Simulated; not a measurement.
# NMR shift of metallic Cu3Au (Auricupride) from a Zeeman field

Aim: the contact shift that conduction electrons give to the nuclei of Cu3Au (Auricupride), and how far it is converged.

Calculated with an electronic-structure code; DFT, PBE, plane-wave PAW, default files (PAW set soft_2), collinear spin, scalar-relativistic.

### Step 1. The structure

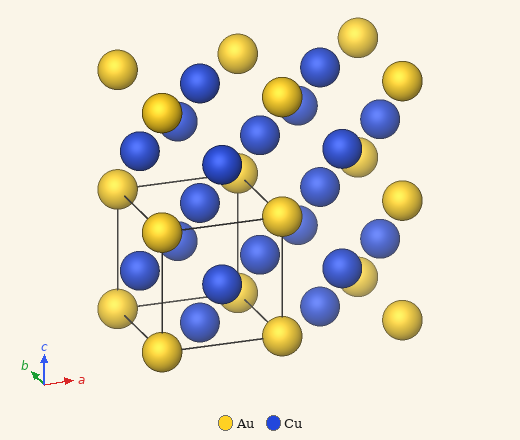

The cell as given, from a free direction (gold yellow, copper blue). 2×1×2 cells are drawn. Some periodic images of atoms are drawn too.

The cell is an entry of the Crystallography Open Database; it need not be the form that is stable at ambient conditions.

### Step 2. The crystal in a Zeeman field

A field acting on the spins alone polarises the electrons at the Fermi level, and through exchange the cores. The spin density that this leaves at a nucleus gives the contact field (2μ₀/3) μB ρ_s, and its ratio to B is the isotropic contact shift K; the spin-dipolar anisotropy is not included. The field, 300 T, is far above laboratory fields so that the moment stands clear of numerical noise; it splits the spins by 35 meV, against a smearing of 70 meV. The net moment comes from states near the Fermi level, so the mesh must be dense.

Input file input.yaml:

```yaml
crystal:
  lattice:
    - [3.74, 0.0, 0.0]
    - [0.0, 3.74, 0.0]
    - [0.0, 0.0, 3.74]
  atoms:
    - { symbol: Au, position: [0.0, 0.0, 0.0] }
    - { symbol: Cu, position: [0.5, 0.5, 0.0] }
    - { symbol: Cu, position: [0.5, 0.0, 0.5] }
    - { symbol: Cu, position: [0.0, 0.5, 0.5] }
kpoints:
  mp_grid: { grid: [12, 12, 12] }
scf:
  lower_state_search: "off"
  occupations: { method: fermi_dirac, width: 0.07 }
  convergence: { dr2_threshold: 1.0e-10 }
hamiltonian:
  xc: pbe
output:
  efg:
    contact_densities: true
    quadrupole_moments_barn: { Au: 0.547, Cu: -0.22 }
  forces: false
  dos: { de: 0.02 }
  write_density: true
  write_potential: true
  elf: true
  volumetric_format: npy
magnetization:
  spin_polarized: true
  magnetic_field: 300
```

The run is started by

```sh
> dft run input.yaml --threads 4 --pin off --max-ram 8192MiB --backend cpu --events-out ev --progress --plain --runs-dir out
```

Numbers of over 12 decimals in the logs are rounded to 6 here.

The log of the run:

```text
[a pick of lines, long numbers rounded; other set-up, energy and force rows are left out]
Functional definition: PBE
Basis set: ecut = 420 eV, 1021 PW (Γ)
Symmetry: 48 space group operations
k-points: 84 of 1728
SCF iter   1: F=—  HF=-33030.577931 eV  |F-HF|=—  |Δ(HF+E_count)|=         —  Δρ=9.41e-2 (↑9.37e-2 ↓9.41e-2)  dr2=3.10e1  dr2_m=4.27e-5  M=0.017 μB ∫|m|=0.017 μB  β_m=1.00  ethr=3.10e-3  ⟨swp⟩=5.4  Hψ=24753  notcnv=0  defer=111
preconditioner: auto → Kerker (q_TF=auto, 2.904 Å⁻¹)  [metal: Δε(μ)=0.026 eV  Ē_g=10.387 eV  σ=0.070 eV  W_gap=0.09  n_scr=18 (ndim 8)  ℏωp=34.1 eV  f_vac=0.000  D(μ)=0.99/eV (n_scr^D=6)]
SCF iter   2: F=—  HF=-33026.454049 eV  |F-HF|=—  |Δ(HF+E_count)|=    4.12e0  Δρ=4.79e-2 (↑4.79e-2 ↓4.78e-2)  dr2=7.38e0  dr2_m=2.50e-6  M=0.016 μB ∫|m|=0.016 μB  β_m=0.30  ethr=3.10e-3  ⟨swp⟩=2.4  Hψ=15413  notcnv=0  defer=358
SCF iter   3: F=—  HF=-33023.510776 eV  |F-HF|=—  |Δ(HF+E_count)|=    2.94e0  Δρ=5.57e-2 (↑2.96e-2 ↓5.57e-2)  dr2=8.34e-1  dr2_m=7.44e-1  M=1.927 μB ∫|m|=1.927 μB  ethr=3.10e-3  ⟨swp⟩=2.3  Hψ=13666  notcnv=0  defer=368
SCF iter   4: F=—  HF=-33024.913511 eV  |F-HF|=—  |Δ(HF+E_count)|=         —  Δρ=4.37e-2 (↑4.37e-2 ↓3.32e-2)  dr2=5.61e-1  dr2_m=6.25e-1  M=0.200 μB ∫|m|=0.200 μB  β_m=0.30  ethr=1.10e-3  ⟨swp⟩=2.0  Hψ=8515  notcnv=0  defer=361
SCF iter   5: F=—  HF=-33024.964017 eV  |F-HF|=—  |Δ(HF+E_count)|=   5.05e-2  Δρ=3.46e-2 (↑3.46e-2 ↓2.20e-2)  dr2=3.67e-1  dr2_m=3.24e-1  M=0.155 μB ∫|m|=0.155 μB  β_m=0.30  ethr=7.39e-4  ⟨swp⟩=2.0  Hψ=8241  notcnv=0  defer=361
SCF iter   6: F=—  HF=-33024.963744 eV  |F-HF|=—  |Δ(HF+E_count)|=   2.73e-4  Δρ=2.06e-2 (↑1.77e-2 ↓2.06e-2)  dr2=3.36e-2  dr2_m=1.69e-1  M=0.120 μB ∫|m|=0.120 μB  β_m=0.30  ethr=4.83e-4  ⟨swp⟩=2.3  Hψ=15864  notcnv=0  defer=374
SCF iter   7: F=—  HF=-33024.974957 eV  |F-HF|=—  |Δ(HF+E_count)|=   1.12e-2  Δρ=1.46e-2 (↑1.32e-2 ↓1.46e-2)  dr2=1.68e-2  dr2_m=8.91e-2  M=0.093 μB ∫|m|=0.093 μB  β_m=0.30  ethr=4.42e-5  ⟨swp⟩=2.0  Hψ=14161  notcnv=0  defer=374
SCF iter   8: F=—  HF=-33024.984766 eV  |F-HF|=—  |Δ(HF+E_count)|=   9.81e-3  Δρ=1.20e-2 (↑8.18e-3 ↓1.20e-2)  dr2=9.02e-3  dr2_m=4.72e-2  M=0.073 μB ∫|m|=0.073 μB  β_m=0.30  ethr=2.21e-5  ⟨swp⟩=2.0  Hψ=14151  notcnv=0  defer=374
SCF iter   9: F=—  HF=-33024.997050 eV  |F-HF|=—  |Δ(HF+E_count)|=         —  Δρ=1.94e-3 (↑1.94e-3 ↓1.47e-3)  dr2=4.37e-3  dr2_m=5.89e-5  M=0.018 μB ∫|m|=0.018 μB  β_m=0.30  ethr=1.19e-5  ⟨swp⟩=4.8  Hψ=15808  notcnv=0  defer=181
SCF iter  10: F=—  HF=-33024.997168 eV  |F-HF|=—  |Δ(HF+E_count)|=   1.18e-4  Δρ=1.49e-3 (↑1.49e-3 ↓1.14e-3)  dr2=2.86e-3  dr2_m=3.11e-5  M=0.019 μB ∫|m|=0.019 μB  β_m=0.65  ethr=5.74e-6  ⟨swp⟩=1.0  Hψ=9072  notcnv=0  defer=177
SCF iter  11: F=—  HF=-33024.996618 eV  |F-HF|=—  |Δ(HF+E_count)|=   5.50e-4  Δρ=4.91e-4 (↑4.91e-4 ↓4.83e-4)  dr2=2.74e-4  dr2_m=2.08e-8  M=0.021 μB ∫|m|=0.021 μB  β_m=0.82  ethr=3.76e-6  ⟨swp⟩=2.6  Hψ=10881  notcnv=0  defer=177
SCF iter  12: F=—  HF=-33024.996732 eV  |F-HF|=—  |Δ(HF+E_count)|=   1.14e-4  Δρ=3.65e-4 (↑3.65e-4 ↓3.62e-4)  dr2=2.42e-4  dr2_m=5.86e-9  M=0.020 μB ∫|m|=0.020 μB  β_m=0.82  ethr=3.60e-7  ⟨swp⟩=2.0  Hψ=13744  notcnv=0  defer=177
SCF iter  13: F=—  HF=-33024.996660 eV  |F-HF|=—  |Δ(HF+E_count)|=   7.21e-5  Δρ=1.30e-4 (↑1.22e-4 ↓1.30e-4)  dr2=3.45e-5  dr2_m=1.63e-8  M=0.021 μB ∫|m|=0.021 μB  β_m=0.89  ethr=3.18e-7  ⟨swp⟩=2.2  Hψ=11115  notcnv=0  defer=177
SCF iter  14: F=—  HF=-33024.996641 eV  |F-HF|=—  |Δ(HF+E_count)|=   1.86e-5  Δρ=4.62e-5 (↑4.62e-5 ↓4.52e-5)  dr2=5.38e-6  dr2_m=3.40e-10  M=0.021 μB ∫|m|=0.021 μB  β_m=0.95  ethr=4.54e-8  ⟨swp⟩=2.0  Hψ=9781  notcnv=0  defer=177
SCF iter  15: F=—  HF=-33024.996641 eV  |F-HF|=—  |Δ(HF+E_count)|=   1.57e-7  Δρ=1.55e-5 (↑1.55e-5 ↓1.50e-5)  dr2=3.83e-7  dr2_m=6.63e-11  M=0.021 μB ∫|m|=0.021 μB  β_m=0.97  ethr=7.07e-9  ⟨swp⟩=2.0  Hψ=9563  notcnv=0  defer=177
SCF iter  16: F=—  HF=-33024.996641 eV  |F-HF|=—  |Δ(HF+E_count)|=   9.24e-8  Δρ=2.47e-6 (↑2.28e-6 ↓2.47e-6)  dr2=1.10e-8  dr2_m=5.60e-12  M=0.021 μB ∫|m|=0.021 μB  β_m=0.91  ethr=5.04e-10  ⟨swp⟩=2.0  Hψ=11309  notcnv=0  defer=177
SCF iter  17: F=—  HF=-33024.996641 eV  |F-HF|=—  |Δ(HF+E_count)|=  6.98e-10  Δρ=6.66e-7 (↑5.90e-7 ↓6.66e-7)  dr2=6.07e-10  dr2_m=1.06e-12  M=0.021 μB ∫|m|=0.021 μB  β_m=0.96  ethr=1.44e-11  ⟨swp⟩=2.0  Hψ=13164  notcnv=0  defer=177
SCF iter  18: F=-33024.996641 eV  HF=-33024.996641 eV  |F-HF|=2.91e-11  |Δ(HF+E_count)|=  4.37e-11  Δρ=1.30e-7 (↑1.15e-7 ↓1.30e-7)  dr2=3.43e-11  dr2_m=1.40e-13  M=0.021 μB ∫|m|=0.021 μB  ethr=1.00e-12  ⟨swp⟩=6.1  Hψ=24511  notcnv=0
SCF converged after 18 iterations
Magnetization: 0.0206 μB (38.0103 up, 37.9897 down)
Absolute magnetization: 0.0206 μB (∫|ρ↑−ρ↓|, with the PAW one-centre terms)
Per-site moments (μB) at R_I (Å): [(0.00376874, 1.090889), (0.00382768, 1.090889), (0.00382768, 1.090889), (0.00382768, 1.090889)]
Free energy (F): -33024.996641 eV
Fermi energy:    18.247364 eV
--- PAW observables at the nuclei: V_zz in 10²¹ V/m², potentials from the cell's mean, atoms counted from 1 ---
  atom   1  Au V_zz =    +0.000000   η = 0.0000   by run symmetry: forbidden   C_q = +0.0000 MHz
            electrostatic potential = -16456.986025 V   contact ρ = 13078704.473228 e/Å³   contact ρ_s (e/Å³): all electrons +0.498600, valence +0.508653
  atom   2  Cu V_zz =    +1.512111   η = 0.0000   by run symmetry: allowed   C_q = -8.0438 MHz
            electrostatic potential = -3764.903769 V   contact ρ = 147557.175631 e/Å³   contact ρ_s (e/Å³): all electrons +0.046769, valence +0.053659
  atom   3  Cu V_zz =    +1.512111   η = 0.0000   by run symmetry: allowed   C_q = -8.0438 MHz
            electrostatic potential = -3764.903769 V   contact ρ = 147557.175631 e/Å³   contact ρ_s (e/Å³): all electrons +0.046769, valence +0.053659
  atom   4  Cu V_zz =    +1.512111   η = 0.0000   by run symmetry: allowed   C_q = -8.0438 MHz
            electrostatic potential = -3764.903769 V   contact ρ = 147557.175631 e/Å³   contact ρ_s (e/Å³): all electrons +0.046769, valence +0.053659
--- Band table (eV; the first three rows and the last of 168) ---
  k-point 0 ↑: bands = ["-94.2460", "-94.2376", "-94.2376", "-87.8641", "-51.6463", "-51.6463", "-51.6463", "-51.6192", "-51.6192", "-51.6192", "-51.5966", "-51.5966", "-51.5966", "-39.2876", "-39.2876", "-39.2876", "8.4519", "11.7352", "11.7352", "12.5758", "12.5758", "12.5758", "13.5946", "15.0606", "15.0606", "15.0606", "15.9311", "15.9311", "16.5291", "16.5713", "16.5713", "16.6804", "16.6804", "16.6804", "16.8237", "16.8237", "16.8237", "19.4085", "19.4085", "19.4085", "24.2307", "25.7503", "25.7503", "29.1882", "29.1882", "29.1882"]
  k-point 1 ↑: bands = ["-94.2459", "-94.2378", "-94.2376", "-87.8641", "-51.6458", "-51.6458", "-51.6455", "-51.6193", "-51.6193", "-51.6192", "-51.5974", "-51.5969", "-51.5969", "-39.2879", "-39.2876", "-39.2876", "8.5363", "11.7672", "11.7765", "12.5933", "12.5963", "12.5963", "13.6153", "15.0375", "15.0772", "15.0772", "15.9022", "15.9413", "16.5053", "16.5349", "16.5514", "16.5577", "16.5577", "16.6804", "16.7168", "16.7168", "16.8235", "18.9118", "19.6793", "19.6793", "24.4667", "25.7202", "26.1698", "29.0464", "29.1373", "29.1373"]
  k-point 2 ↑: bands = ["-94.2455", "-94.2381", "-94.2376", "-87.8641", "-51.6444", "-51.6444", "-51.6431", "-51.6197", "-51.6197", "-51.6193", "-51.5998", "-51.5979", "-51.5979", "-39.2887", "-39.2876", "-39.2876", "8.7859", "11.8576", "11.8877", "12.6428", "12.6562", "12.6562", "13.6732", "14.9730", "15.1241", "15.1241", "15.8147", "15.9710", "16.1679", "16.1679", "16.4192", "16.4293", "16.5124", "16.5824", "16.5824", "16.6806", "16.8231", "17.8454", "20.3379", "20.3379", "24.7478", "25.6337", "27.4237", "28.7127", "28.7315", "28.7315"]
  k-point 83 ↓: bands = ["-94.2025", "-94.2025", "-94.2025", "-87.8275", "-51.6200", "-51.6056", "-51.6056", "-51.6056", "-51.5642", "-51.5642", "-51.5642", "-51.5591", "-51.5591", "-39.2539", "-39.2539", "-39.2539", "11.7178", "11.7178", "11.7178", "12.8689", "13.7693", "13.7693", "15.0268", "15.0268", "15.0268", "15.3133", "15.3133", "15.3133", "16.5880", "16.5880", "16.5880", "16.6098", "16.6098", "16.6443", "16.6443", "16.6443", "17.0908", "17.1273", "17.1273", "17.1273", "20.7488", "22.3866", "22.3866", "22.3866", "36.4208", "36.4208"]
```

Run time: 7.6 s. Hardware: 4 threads of INTEL XEON PLATINUM 8581C at 2.10GHz (Emerald Rapids), shared host; peak memory 0.69 GiB; 23 s of CPU time.

The moment is 0.0206 μB a cell, a spin susceptibility of 9.57 × 10⁻⁶ emu per mole of atoms. With 7.769 T for 1 e/Å³:

```
site  nucleus  contact shift (ppm)  from valence states  rest (mostly cores)
  Au    197Au                12900                13200                 -260
  Cu     63Cu                 1210                 1390                 -178
```

The split depends on the files: semicore shells that they treat as valence count in the first part.

### Step 3. Is the response linear?

The shift is a ratio that holds only while the moment grows in step with the field, so the field is doubled.

input.yaml: that of step 2 with these lines changed.

```diff
@@ -23,9 +23,4 @@
   forces: false
-  dos: { de: 0.02 }
-  write_density: true
-  write_potential: true
-  elf: true
-  volumetric_format: npy
 magnetization:
   spin_polarized: true
-  magnetic_field: 300
+  magnetic_field: 600
```

The log of the run:

```text
[a pick of lines, long numbers rounded; other set-up, energy and force rows are left out]
[...]
Basis set: ecut = 420 eV, 1021 PW (Γ)
[... 1 set-up line as in the run before ...]
k-points: 84 of 1728
[...]
SCF converged after 20 iterations
Magnetization: 0.0413 μB (38.0206 up, 37.9794 down)
Absolute magnetization: 0.0413 μB (∫|ρ↑−ρ↓|, with the PAW one-centre terms)
Per-site moments (μB) at R_I (Å): [(0.00757038, 1.090889), (0.00769243, 1.090889), (0.00769243, 1.090889), (0.00769243, 1.090889)]
Free energy (F): -33024.997178 eV
Fermi energy:    18.246688 eV
[...]
atom   1  Au V_zz =    +0.000000   η = 0.0000   by run symmetry: forbidden   C_q = +0.0000 MHz
[...]
atom   2  Cu V_zz =    +1.513773   η = 0.0000   by run symmetry: allowed   C_q = -8.0526 MHz
[...]
atom   3  Cu V_zz =    +1.513773   η = 0.0000   by run symmetry: allowed   C_q = -8.0526 MHz
[...]
atom   4  Cu V_zz =    +1.513773   η = 0.0000   by run symmetry: allowed   C_q = -8.0526 MHz
[...]
```

The job ended after 6.1 s (4 threads; peak memory 0.64 GiB; 22 s of CPU time).

The moment goes from 0.0206 to 0.0413 μB, a factor of 2.01, and the shift of Au from 12900 to 13000 ppm. The response is linear on all sites, to 3 % of the larger of shift and valence part or 3 ppm; the largest move is +61 ppm, on Au.

### Step 4. How settled the numbers are

Each row names what differs in the settings from the first run, the PAW files staying the same unless named (PBE, default files (PAW set soft_2), mesh 12×12×12, fermi dirac smearing of 0.07 eV, cutoff 420 eV, 300 T). Shifts in ppm; times on 4 threads of INTEL XEON PLATINUM 8581C at 2.10GHz (Emerald Rapids), shared host.

```
                run   time  χ_s (10⁻⁶ emu/mol)     Au    Cu
          first run  7.6 s                9.57  12900  1210
              100 T  5.7 s                9.55  12900  1210
         mesh 8×8×8  3.2 s                13.9  17500  1450
fermi dirac 0.05 eV  5.9 s                8.58  11500  1110
```

### Step 5. Outcome

```yaml
197au_contact_shift: 12900 ppm
63cu_contact_shift: 1210 ppm
spin_susceptibility: 9.57 × 10⁻⁶ emu per mole of atoms
```

What this shows: The spin part of the Knight shift is 12900 ppm on Au and 1210 ppm on Cu in the first run. For its size, with shifts under 60 ppm counted as 60, Au moves most with the settings. No row of the table has a finer mesh on this cell, so the value may still hold a sampling error; the coarser mesh 8×8×8 differs by +35 % on Au. Narrowing the smearing to 0.05 eV on the same mesh changes the shift of Au by -11 %; a narrower smearing also needs a finer mesh, so this mixes a real change with noise. Over the rows of this table on the first cell the shift spans 11500 to 17500 ppm on Au and 1110 to 1450 ppm on Cu. 1 further run of this session (failed, refused or on trial settings) is not shown. The orbital shift is left out; on d- and f-block metals such as Au and Cu it can be large. Spin-orbit coupling is missing.

[Logs are printed without paths, hosts, clocks, repeated set-up lines and the standing remarks that a program may print on its own settings, such as how far it seeks lower states.]

[Hosts, paths, dates, database ids (printed as entryN), source tags and the programs' standing remarks are cut or masked in the printed files.]
